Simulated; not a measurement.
# An interface of Al on Si, part 3 of 3

Aim: for Si, strain Al to the base's plane, then build the interface, and read its line-up and energy.

DFT PBE, scalar-relativistic, plane waves, PAW. Earlier steps stand in the parts before.

### Step 9. Relaxing the stack

File input.yaml:

```yaml
crystal:
  lattice:
    - [3.8677061084, 0.0, 0.0]
    - [-1.9338530542, 10.0485952327, 0.0]
    - [0.0, 0.0, 15.5840587521]
  atoms:
    - { symbol: Si, position: [-0.2222222222, 0.5555555556, 0.032084068] }
    - { symbol: Si, position: [0.1111111111, 0.2222222222, 0.032084068] }
    - { symbol: Si, position: [-0.5555555556, 0.8888888889, 0.032084068] }
    - { symbol: Si, position: [-0.6666666667, 0.6666666667, 0.082744311] }
    - { symbol: Si, position: [-0.3333333333, 0.3333333333, 0.082744311] }
    - { symbol: Si, position: [0.0, 1.0, 0.082744311] }
    - { symbol: Si, position: [-0.6666666667, 0.6666666667, 0.23472504] }
    - { symbol: Si, position: [-0.3333333333, 0.3333333333, 0.23472504] }
    - { symbol: Si, position: [-1.0, 1.0, 0.23472504] }
    - { symbol: Si, position: [-1.1111111111, 0.7777777778, 0.285385283] }
    - { symbol: Si, position: [-0.7777777778, 0.4444444444, 0.285385283] }
    - { symbol: Si, position: [-0.4444444444, 1.1111111111, 0.285385283] }
    - { symbol: Si, position: [-1.1111111111, 0.7777777778, 0.437366012] }
    - { symbol: Si, position: [-0.7777777778, 0.4444444444, 0.437366012] }
    - { symbol: Si, position: [-1.4444444444, 1.1111111111, 0.437366012] }
    - { symbol: Si, position: [-1.5555555556, 0.8888888889, 0.488026255] }
    - { symbol: Si, position: [-1.2222222222, 0.5555555556, 0.488026255] }
    - { symbol: Si, position: [-0.8888888889, 1.2222222222, 0.488026255] }
    - { symbol: Al, position: [-0.3888888889, 1.7222222222, 0.6266294286] }
    - { symbol: Al, position: [-0.5888888889, 1.3222222222, 0.6266294286] }
    - { symbol: Al, position: [0.0111111111, 1.5222222222, 0.6266294286] }
    - { symbol: Al, position: [-0.7888888889, 0.9222222222, 0.6266294286] }
    - { symbol: Al, position: [-0.1888888889, 1.1222222222, 0.6266294286] }
    - { symbol: Al, position: [-0.8849449078, 1.7249310738, 0.7600551615] }
    - { symbol: Al, position: [-1.0849449078, 1.3249310738, 0.7600551615] }
    - { symbol: Al, position: [-0.4849449078, 1.5249310738, 0.7600551615] }
    - { symbol: Al, position: [-1.2849449078, 0.9249310738, 0.7600551615] }
    - { symbol: Al, position: [-0.6849449078, 1.1249310738, 0.7600551615] }
    - { symbol: Al, position: [-1.3810009268, 1.7276399255, 0.8934808944] }
    - { symbol: Al, position: [-1.5810009268, 1.3276399255, 0.8934808944] }
    - { symbol: Al, position: [-0.9810009268, 1.5276399255, 0.8934808944] }
    - { symbol: Al, position: [-1.7810009268, 0.9276399255, 0.8934808944] }
    - { symbol: Al, position: [-1.1810009268, 1.1276399255, 0.8934808944] }
basis:
  ecutwfc: 420
kpoints:
  mp_grid: { grid: [9, 4, 2] }
hamiltonian:
  xc: pbe
scf:
  occupations: { method: gaussian, width: 0.1 }
output:
  forces: true
  stress: true
  eigenvalues: true
  populations: true
  write_density: true
  write_potential: true
  elf: true
  volumetric_format: npy
relax:
  adjacent_minimum: "off"
  f_tol: 0.02
  max_steps: 70
  cell: { fix: [a, b, gamma, alpha, beta], stress_tol: 0.15 }
```

Run with:

```
$ dft run input.yaml --threads 4 --pin off --max-ram 10240MiB --backend cpu --events-out ev --progress --plain --runs-dir out
```

Output:

```text
Warning: RAYON_NUM_THREADS=4 ignored (pool sized by the plan → 4); use --threads N
Engine: dft, x86_64-unknown-linux-gnu
Pseudopotentials: kind: paw
Pseudopotential: Si, paw, valence charge 4, recommended cutoff 420 eV (normal), Si.paw
Pseudopotential: Al, paw, valence charge 3, recommended cutoff 420 eV (normal), Al.paw
Functional definition: PBE
  parameter kappa = 0.804
  parameter beta = 0.06672455060314922
  exchange = pbe_x(kappa = kappa, mu = beta*pi^2/3)
  correlation = pbe_c(beta = beta)
Crystal: 33 atoms, lattice volume = 605.675 Å³
Basis set: ecut = 420 eV, 11839 PW (Γ), exchange–correlation on 54×144×216 points (8 copies of the dense FFT grid, shifted against one another)
Bands: 92, of which v1, the nominal top of the filled ones, is band 59 counted from 1 (58 counted from 0)
Symmetry: 1 space group operations
Space group: P1 (ITA 1), of the structure as read, at distance tolerance 8.5e-5 Å
k-points: 38 of 72 (time reversal used)
Non-local potential: Si, projectors of the file, l = 0: 2, l = 1: 2, l = 2: 2
Non-local potential: Al, projectors of the file, l = 0: 2, l = 1: 2, l = 2: 1
PAW form: soft (Blöchl's): semilocal exchange-correlation on the pseudo side does not see the compensation charge
PAW one-centre angular grid: Si, 110 points (default); XC on 64 Gauss nodes
PAW one-centre angular grid: Al, 110 points (default); XC on 64 Gauss nodes
Initial density: superposition of atomic densities (neutral atoms: chi_scale 0, normalization atom), corrected by the library's trained network
Initial wavefunctions: pseudopotential atomic-orbital guess
Functional: x = pbe(κ = 0.804, μ = 0.2195149727645171), c = pbe(β = 0.06672455060314922)
SCF iter   1: F=—  HF=-19503.237371 eV  |F-HF|=—  |Δ(HF+E_count)|=         —  Δρ=2.88e-3  dr2=7.90e-1  ethr=1.77e-3  ⟨swp⟩=7.2  Hψ=18027  notcnv=0  defer=96
preconditioner: auto → Kerker (q_TF=auto, 2.074 Å⁻¹)  [metal: Δε(μ)=0.027 eV  Ē_g=7.312 eV  σ=0.100 eV  W_gap=0.15  n_scr=104 (ndim 8)  ℏωp=16.3 eV  f_vac=0.000  D(μ)=8.65/eV (n_scr^D=30)]
SCF iter   2: F=—  HF=-19503.204661 eV  |F-HF|=—  |Δ(HF+E_count)|=   3.27e-2  Δρ=1.66e-3  dr2=2.99e-1  ethr=6.75e-4  ⟨swp⟩=1.0  Hψ=4028  notcnv=0  defer=127
SCF iter   3: F=—  HF=-19503.182533 eV  |F-HF|=—  |Δ(HF+E_count)|=   2.21e-2  Δρ=3.24e-4  dr2=1.33e-2  ethr=2.55e-4  ⟨swp⟩=1.9  Hψ=2687  notcnv=0  defer=127
SCF iter   4: F=—  HF=-19503.181566 eV  |F-HF|=—  |Δ(HF+E_count)|=   9.67e-4  Δρ=1.49e-4  dr2=7.64e-4  ethr=1.14e-5  ⟨swp⟩=2.0  Hψ=2887  notcnv=0  defer=127
SCF iter   5: F=—  HF=-19503.181451 eV  |F-HF|=—  |Δ(HF+E_count)|=   1.15e-4  Δρ=4.36e-5  dr2=1.56e-4  ethr=6.53e-7  ⟨swp⟩=2.3  Hψ=3806  notcnv=0  defer=127
SCF iter   6: F=—  HF=-19503.181443 eV  |F-HF|=—  |Δ(HF+E_count)|=   8.57e-6  Δρ=1.50e-5  dr2=4.43e-6  ethr=1.34e-7  ⟨swp⟩=2.1  Hψ=3340  notcnv=0  defer=127
SCF iter   7: F=—  HF=-19503.181604 eV  |F-HF|=—  |Δ(HF+E_count)|=   1.61e-4  Δρ=4.65e-6  dr2=3.16e-7  ethr=3.78e-9  ⟨swp⟩=2.1  Hψ=5732  notcnv=0  defer=156
SCF iter   8: F=-19503.181604 eV  HF=-19503.181604 eV  |F-HF|=8.75e-9  |Δ(HF+E_count)|=   4.95e-8  Δρ=1.25e-6  dr2=1.90e-8  ethr=8.55e-11  ⟨swp⟩=19.3  Hψ=29403  notcnv=0
SCF 1 converged in 8 iterations: F = -19503.181604 eV  dr2 = 1.90e-8
relax step   1: F+E_penalty+E_count = -19503.18160379 eV  Δ(F+E_penalty+E_count) = +0.000e0 eV  max|allowed force component| = 1.057e0 eV/Å  Δτ_max = 0.0000 Å  P = +1.703 GPa  Ω = 605.675 Å³  fix = [a, b, alpha, beta, gamma]  reactions: a +1.206, b +0.079 GPa; alpha +0.099, beta +0.038, gamma -0.058 GPa/rad  (8 SCF iters, dr2 threshold 1.00e-7 eV, accepted)
[... 13 lines left out ...]
relax step   2: F+E_penalty+E_count = -19503.67069294 eV  Δ(F+E_penalty+E_count) = -4.891e-1 eV  max|allowed force component| = 3.084e-1 eV/Å  Δτ_max = 0.0910 Å  P = +0.143 GPa  Ω = 617.534 Å³  energy of the carried Pulay correction = -2.977e-3 eV  fix = [a, b, alpha, beta, gamma]  reactions: a +0.534, b -0.618 GPa; alpha +0.102, beta +0.035, gamma -0.024 GPa/rad  (6 SCF iters, dr2 threshold 3.30e-6 eV, accepted)
[... 9 lines left out ...]
relax step   3: F+E_penalty+E_count = -19503.70890642 eV  Δ(F+E_penalty+E_count) = -3.821e-2 eV  max|allowed force component| = 1.129e-1 eV/Å  Δτ_max = 0.0277 Å  P = +0.033 GPa  Ω = 617.864 Å³  energy of the carried Pulay correction = -3.059e-3 eV  fix = [a, b, alpha, beta, gamma]  reactions: a +0.516, b -0.667 GPa; alpha +0.070, beta +0.016, gamma -0.042 GPa/rad  (5 SCF iters, dr2 threshold 3.30e-6 eV, accepted)
[... 11 lines left out ...]
relax step   4: F+E_penalty+E_count = -19503.71495389 eV  Δ(F+E_penalty+E_count) = -6.047e-3 eV  max|allowed force component| = 2.184e-2 eV/Å  Δτ_max = 0.0319 Å  P = -0.080 GPa  Ω = 618.427 Å³  energy of the carried Pulay correction = -3.199e-3 eV  fix = [a, b, alpha, beta, gamma]  reactions: a +0.505, b -0.744 GPa; alpha +0.006, beta -0.016, gamma -0.068 GPa/rad  (6 SCF iters, dr2 threshold 7.96e-7 eV, accepted)
[... 10 lines left out ...]
relax step   5: F+E_penalty+E_count = -19503.71639064 eV  Δ(F+E_penalty+E_count) = -1.437e-3 eV  max|allowed force component| = 4.181e-3 eV/Å  Δτ_max = 0.0164 Å  P = -0.072 GPa  Ω = 618.468 Å³  energy of the carried Pulay correction = -3.209e-3 eV  fix = [a, b, alpha, beta, gamma]  reactions: a +0.498, b -0.724 GPa; alpha +0.028, beta -0.013, gamma -0.072 GPa/rad  (6 SCF iters, dr2 threshold 2.98e-8 eV, accepted)
[... 8 lines left out ...]
relax step   6: F+E_penalty+E_count = -19503.72041106 eV  Δ(F+E_penalty+E_count) = -4.020e-3 eV  max|allowed force component| = 4.182e-3 eV/Å  Δτ_max = 0.0000 Å  P = -0.061 GPa  Ω = 618.468 Å³  fix = [a, b, alpha, beta, gamma]  reactions: a +0.504, b -0.717 GPa; alpha +0.028, beta -0.013, gamma -0.073 GPa/rad  stress off target by 2.85e-2 GPa on what of the cell is left free  SCF on the basis re-selected at this cell (its energy is not comparable with the rows above)  (4 SCF iters)
basis re-selected at this cell: Δ(F+E_penalty+E_count) = -4.020e-3 eV, ΔP = +0.011 GPa vs the last step (what re-selecting the basis moved, of the pressure what is left beyond the Pulay correction that the steps carried, after the strain that the cell walked since its last selection, with what the two solves' SCF thresholds leave and, on support functions, any second-order correction that the steps lacked; it is no measure of the basis error at this ecutwfc). This SCF's stress stands 2.85e-2 GPa from its target on what of the cell is left free (relax.cell.stress_tol is 1.50e-1 GPa) and its largest allowed force component is 4.18e-3 eV/Å (relax.f_tol is 2.00e-2 eV/Å): within both
SCF converged after 4 iterations
Free energy (F): -19503.720411 eV
Harris-Foulkes:  -19503.720411 eV  (|F-HF|=4.37e-10)
Internal energy: -19503.675042 eV  (E = F + TS)
E sigma→0 (E₀):  -19503.697726 eV
Entropy (-TS):   -0.045370 eV (-1.375 meV/atom)
Fermi energy:    6.905530 eV
--- Per-component energies (eV) ---
  E_band       = 233.687986
  E_kinetic    = 1055.567957
  E_local      = -377.715821  (includes V_loc(G=0)·N_el)
  E_nonlocal   = 621.404802
  E_hartree    = 150.537516
  E_xc         = -1583.775082
  E_vxc        = -1268.308176  (∫ρ·V_xc dr)
  E_paw        = -16238.804041  (= ΣΔE_a)
  E_vpaw       = -98.335915  (= ΣTr[D̂ρ^β])
  E_aug_tail   = 0.000085  (compensation charges beyond the density's cutoff)
  E_ewald      = -3130.890457
  E_smearing   = -0.045370  (= −TS)
  E_closure    = -0.000000  (closes the sum)
  Σ components = -19503.720411   (vs F -19503.720411, Δ=0.00e0)
--- Forces (eV/Å), atoms counted from 1 ---
  atom   1  Si     0.00027333     0.00178230     0.00263773
  atom   2  Si     0.00396017     0.00344036     0.00116952
  atom   3  Si    -0.00206511     0.00017844     0.00020319
  atom   4  Si     0.00145012     0.00043115    -0.00253424
  atom   5  Si    -0.00174332    -0.00064965    -0.00285168
  atom   6  Si    -0.00081771    -0.00080359     0.00016712
  atom   7  Si     0.00179537     0.00242689    -0.00258091
  atom   8  Si    -0.00070364    -0.00326014     0.00317823
  atom   9  Si     0.00076170     0.00166980    -0.00057036
  atom  10  Si    -0.00157767    -0.00155654     0.00224087
  atom  11  Si    -0.00027197    -0.00244852     0.00121280
  atom  12  Si     0.00092658     0.00311371    -0.00340622
  atom  13  Si    -0.00187497    -0.00034004     0.00249404
  atom  14  Si     0.00078360     0.00068727     0.00034040
  atom  15  Si     0.00179060     0.00072443     0.00241991
  atom  16  Si     0.00056841    -0.00267909    -0.00121203
  atom  17  Si     0.00236625     0.00006378    -0.00146505
  atom  18  Si    -0.00370308    -0.00288888    -0.00101973
  atom  19  Al    -0.00199589     0.00418198    -0.00347485
  atom  20  Al     0.00229792    -0.00109568     0.00293016
  atom  21  Al     0.00034295     0.00060853    -0.00219476
  atom  22  Al     0.00206121    -0.00138044    -0.00072884
  atom  23  Al     0.00022942     0.00314579    -0.00126732
  atom  24  Al     0.00004451     0.00019918     0.00008942
  atom  25  Al     0.00009854     0.00115307     0.00209695
  atom  26  Al    -0.00069953    -0.00179637    -0.00184145
  atom  27  Al     0.00018118     0.00224458     0.00209256
  atom  28  Al    -0.00038427    -0.00209503    -0.00236698
  atom  29  Al     0.00090155    -0.00216025     0.00344239
  atom  30  Al    -0.00048162    -0.00377195     0.00097332
  atom  31  Al    -0.00168575     0.00146823     0.00048535
  atom  32  Al    -0.00005251    -0.00091003     0.00248483
  atom  33  Al    -0.00277610     0.00031648    -0.00313635
  max |Σ_I F_I| component: 8.02e-6 eV/Å
--- Stress (GPa, compression-positive) ---
        0.465215       0.203878       0.018689
        0.203878      -0.677823      -0.027681
        0.018689      -0.027681       0.028517
  P = ⅓ Tr σ = -0.0614 GPa (-0.614 kbar)
--- Band table (eV; the first three rows and the last of 38) ---
  k-point 0: bands = ["-5.0287", "-4.5425", "-4.0131", "-3.8059", "-3.7833", "-3.3222", "-3.2853", "-3.2707", "-2.7061", "-2.6709", "-1.9519", "-1.9437", "-1.7962", "-0.6786", "-0.6187", "0.4945", "0.4964", "0.6267", "0.6498", "0.7533", "0.7558", "1.5123", "1.5148", "2.0372", "2.0721", "2.2627", "2.3002", "2.7326", "2.7721", "3.7012", "3.7109", "4.0195", "4.1845", "4.2325", "4.2451", "4.6263", "4.6378", "4.8170", "4.8354", "5.1491", "5.1958", "5.2066", "5.2138", "5.3392", "5.3397", "5.5680", "5.5879", "5.8778", "5.8790", "6.0972", "6.0980", "6.3149", "6.3300", "6.7859", "6.7964", "7.0826", "7.0861", "7.4903", "7.4941", "7.5067", "7.6983", "7.7003", "7.9410", "8.0160", "8.1515", "8.3901", "8.4039", "8.5743", "8.6238", "8.6351", "8.6832", "8.8622", "8.9077", "8.9442", "9.0913", "9.1011", "9.2185", "9.3491", "9.3969", "9.4273", "9.4531", "9.5679", "9.8378", "9.9351", "10.0436", "10.0631", "10.1009", "10.1303", "10.2166", "10.2182", "10.3244", "10.3652"]
[... 3 lines left out ...]
--- Relaxed structure (5 steps of the walk, 5 accepted, 1 SCFs on fresh bases) ---
  F+E_penalty+E_count = -19503.72041106 eV   max|allowed force component| = 4.182e-3 eV/Å   (the final SCF, on the basis selected at the relaxed cell)
  cell:  # Å, volume = 618.4683 Å³
    - [3.8677061084, -1.934582674646696e-113, 1.3230110079145295e-115]
    - [-1.9338530542, 10.0485952327, 1.8863782611568796e-115]
    - [5.33077764937634e-115, 3.951434938870725e-115, 15.913240357158536]
  atoms:
    - { symbol: Si, position: [-0.2256085234406277, 0.5563199354674658, 0.033281767692797386] }
    - { symbol: Si, position: [0.11059638236666593, 0.22324850300829668, 0.03313866289804152] }
    - { symbol: Si, position: [-0.5444168521918749, 0.8875626173334751, 0.032232570193989604] }
    - { symbol: Si, position: [-0.6715877371037304, 0.6663251354308151, 0.08668098682905302] }
    - { symbol: Si, position: [-0.33150294226185617, 0.33422945243558916, 0.086707858148444] }
    - { symbol: Si, position: [0.009718316156125284, 0.9995591741557238, 0.08488454384112556] }
    - { symbol: Si, position: [-0.6650791456317101, 0.6663321694362025, 0.23586754377367553] }
    - { symbol: Si, position: [-0.3317772707303954, 0.3335389174530126, 0.23610589465916287] }
    - { symbol: Si, position: [-0.9993095005638521, 1.0000986285866693, 0.2345560232361448] }
    - { symbol: Si, position: [-1.1100826559904873, 0.7780775103397541, 0.2840817115870037] }
    - { symbol: Si, position: [-0.775888784729027, 0.44439143232285677, 0.2855666538236866] }
    - { symbol: Si, position: [-0.44355245799414955, 1.1108336553497855, 0.28417060788900916] }
    - { symbol: Si, position: [-1.1040244368594412, 0.7779925821133347, 0.4332450200334932] }
    - { symbol: Si, position: [-0.7850996531889901, 0.4449873371596997, 0.4352094357351395] }
    - { symbol: Si, position: [-1.443010725662051, 1.1102129728713355, 0.4336202433457219] }
    - { symbol: Si, position: [-1.5503182438882277, 0.8878706132681773, 0.4867837465200146] }
    - { symbol: Si, position: [-1.2308588270484797, 0.5569138612743427, 0.4878247074478863] }
    - { symbol: Si, position: [-0.8850355644757244, 1.2213865581485313, 0.4870969286969716] }
    - { symbol: Al, position: [-0.38791513811848277, 1.724340833676741, 0.6269979612160261] }
    - { symbol: Al, position: [-0.5884061440093346, 1.3241191277915008, 0.6303381027961277] }
    - { symbol: Al, position: [0.017324284116288724, 1.525181859361548, 0.6333440485894329] }
    - { symbol: Al, position: [-0.7904631018923916, 0.9249738423328128, 0.6328895222724686] }
    - { symbol: Al, position: [-0.18003264263189034, 1.1258852655435816, 0.6301639597173841] }
    - { symbol: Al, position: [-0.8862815639656397, 1.7249927824358566, 0.7599462899731478] }
    - { symbol: Al, position: [-1.081941781274554, 1.32302300053834, 0.7601947203810718] }
    - { symbol: Al, position: [-0.46846435363014804, 1.5264960537171004, 0.7603369946100674] }
    - { symbol: Al, position: [-1.3039395599831458, 0.9231877325019247, 0.7597295046701985] }
    - { symbol: Al, position: [-0.6917046257620099, 1.1269991618407036, 0.7600542165607886] }
    - { symbol: Al, position: [-1.3855536008880218, 1.7257222056953043, 0.8928703630423861] }
    - { symbol: Al, position: [-1.5931960254646231, 1.324024053481229, 0.8904041429817986] }
    - { symbol: Al, position: [-0.9822013523152103, 1.5248976161174232, 0.8871052200169275] }
    - { symbol: Al, position: [-1.7897255890464256, 0.9245776582707653, 0.8868451223243979] }
    - { symbol: Al, position: [-1.1848337993965805, 1.1256638580401082, 0.8895452539964166] }
--- Löwdin populations: 33 sites ---
  site symbol       q [e]
     0     Si      4.0311
     1     Si      4.0356
     2     Si      4.0292
     3     Si      3.9331
     4     Si      3.9295
     5     Si      3.9282
     6     Si      3.9576
     7     Si      3.9581
     8     Si      3.9587
     9     Si      3.9575
    10     Si      3.9586
    11     Si      3.9582
    12     Si      3.9332
    13     Si      3.9285
    14     Si      3.9290
    15     Si      4.0320
    16     Si      4.0288
    17     Si      4.0353
    18     Al      2.8939
    19     Al      2.9380
    20     Al      2.9904
    21     Al      2.9934
    22     Al      2.9319
    23     Al      2.8838
    24     Al      2.9064
    25     Al      2.9611
    26     Al      2.9580
    27     Al      2.9105
    28     Al      2.8958
    29     Al      2.9264
    30     Al      2.9963
    31     Al      2.9866
    32     Al      2.9426
  spilling = 0.011647 (of n_electrons = 117.000000)
```

Wall time 5.8 min (4 threads of AMD EPYC 7R43 (Zen 3), shared host); peak memory 2.6 GiB.

Relaxation path:

```
step  E - E(step 1) (eV/cell)  largest force component (eV/Å)  pressure (GPa)  volume (Å³)
   1                   0.0000                          1.0568            1.70       605.67
   2                  -0.4891                          0.3084            0.14       617.53
   3                  -0.5273                          0.1129            0.03       617.86
   4                  -0.5333                          0.0218           -0.08       618.43
   5                  -0.5348                          0.0042           -0.07       618.47
   6                  -0.5388                          0.0042           -0.06       618.47
```

Step 1 is the start. Step 6 repeats the geometry before it on a plane-wave basis chosen anew for that cell, so its energy need not be comparable with the rows above.

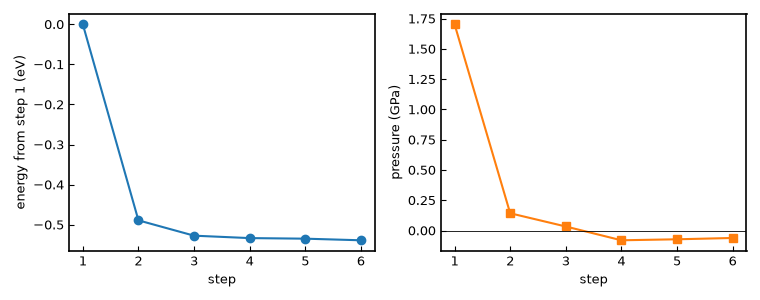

Energy and pressure along the relaxation.

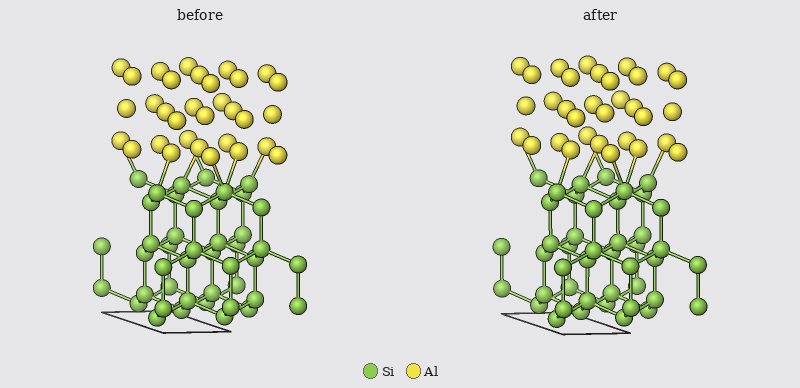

Before and after, at one scale.

|  | before | after | change |
| --- | --- | --- | --- |
| a (Å) | 3.868 | 3.868 | 0.0 % |
| b (Å) | 10.233 | 10.233 | 0.0 % |
| c (Å) | 15.584 | 15.913 | +2.1 % |
| volume (Å³/atom) | 18.35 | 18.74 | +2.1 % |
| shortest distance (Å) | 2.368 | 2.361 | -0.3 % |
| space group (0.01 Å) | P1 | P1 | same |

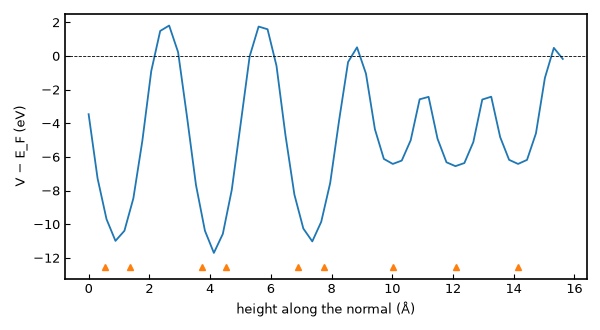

Plane-averaged electrostatic potential energy of an electron across the stack, counted from the Fermi level; triangles mark the atomic planes.

By site:

| atom | Löwdin electrons |
| --- | --- |
| Si1 | 4.03 |
| Si2 | 4.04 |
| Si3 | 4.03 |
| Si4 | 3.93 |
| Si5 | 3.93 |
| Si6 | 3.93 |
| Si7 | 3.96 |
| Si8 | 3.96 |
| Si9 | 3.96 |
| Si10 | 3.96 |
| Si11 | 3.96 |
| Si12 | 3.96 |
| Si13 | 3.93 |
| Si14 | 3.93 |
| Si15 | 3.93 |
| Si16 | 4.03 |
| Si17 | 4.03 |
| Si18 | 4.04 |
| Al19 | 2.89 |
| Al20 | 2.94 |
| Al21 | 2.99 |
| Al22 | 2.99 |
| Al23 | 2.93 |
| Al24 | 2.88 |
| Al25 | 2.91 |
| Al26 | 2.96 |
| Al27 | 2.96 |
| Al28 | 2.91 |
| Al29 | 2.90 |
| Al30 | 2.93 |
| Al31 | 3.00 |
| Al32 | 2.99 |
| Al33 | 2.94 |

The Löwdin counts miss 1.36 of the 117 electrons, which the atomic orbitals do not span, so they are no charges.

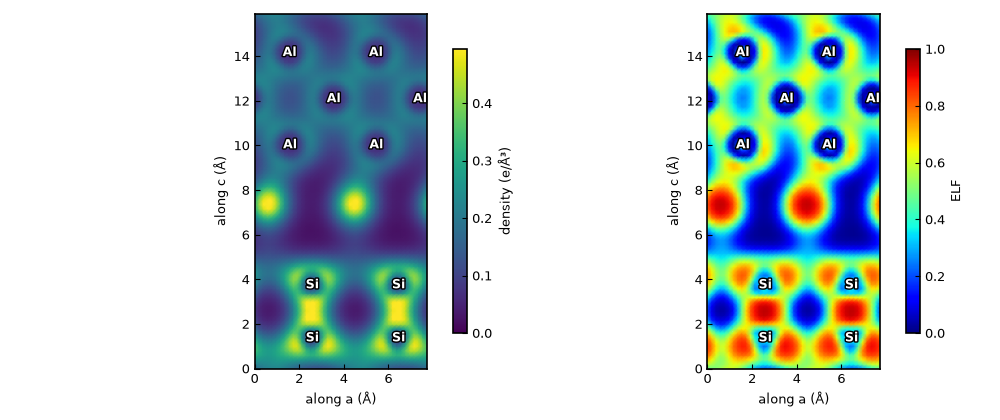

Density (left) and ELF (right) in a lattice plane of the grid's cell (edges 3.87 and 15.91 Å, at 0.323 of the third edge), which holds Si and Al. Only atoms in the plane are labelled. Both are smooth fields of the valence electrons: close to the nuclei they are not physical.

The highest ELF values outside the cores: 0.95 on the Si–Si line, 1.2 Å from Si; 0.90 on the Si–Al line, 1.0 Å from Si; 0.86 beside Si, off the lines to its neighbours, 0.9 Å from Si.

The plane's vectors are held, so a pressure remains.

### Step 10. Line-up and energies

Each bulk's band edges, known against its own mean potential, are placed by the mean potential in the middle of its layer.

```
                                                     quantity              value
               distance across the interface (one of the two)             2.21 Å
                 slope of the mean potential in base and film  0.000, 0.000 eV/Å
          barrier for holes, Fermi level over the valence top            0.25 eV
barrier for electrons, conduction bottom over the Fermi level            0.36 eV
                               excess energy, both interfaces          1.35 J/m²
```

### Step 11. Results

This closing draws on all 3 parts.

| quantity | value |
| --- | --- |
| strain of the film in the plane (xx, yy) | -4.3 %, -0.5 % |
| strain energy of the film | 6 meV/atom |
| barrier for holes, Fermi level over the valence top (shift (0, 0)) | 0.25 eV |
| barrier for electrons, conduction bottom over the Fermi level (shift (0, 0)) | 0.36 eV |
| excess energy, both interfaces (shift (0, 0)) | 1.35 J/m² |
| barrier for holes, Fermi level over the valence top (shift (0.5, 0.5)) | 0.25 eV |
| barrier for electrons, conduction bottom over the Fermi level (shift (0.5, 0.5)) | 0.36 eV |
| excess energy, both interfaces (shift (0.5, 0.5)) | 1.35 J/m² |

In words: The Fermi level sits 0.25 eV over the valence top and 0.36 eV under the conduction bottom, so the barrier is lower for holes; the small semilocal gap lowers their sum. Against the base's bulk and the strained film's bulk the cell costs 1.35 J/m² for its two interfaces.
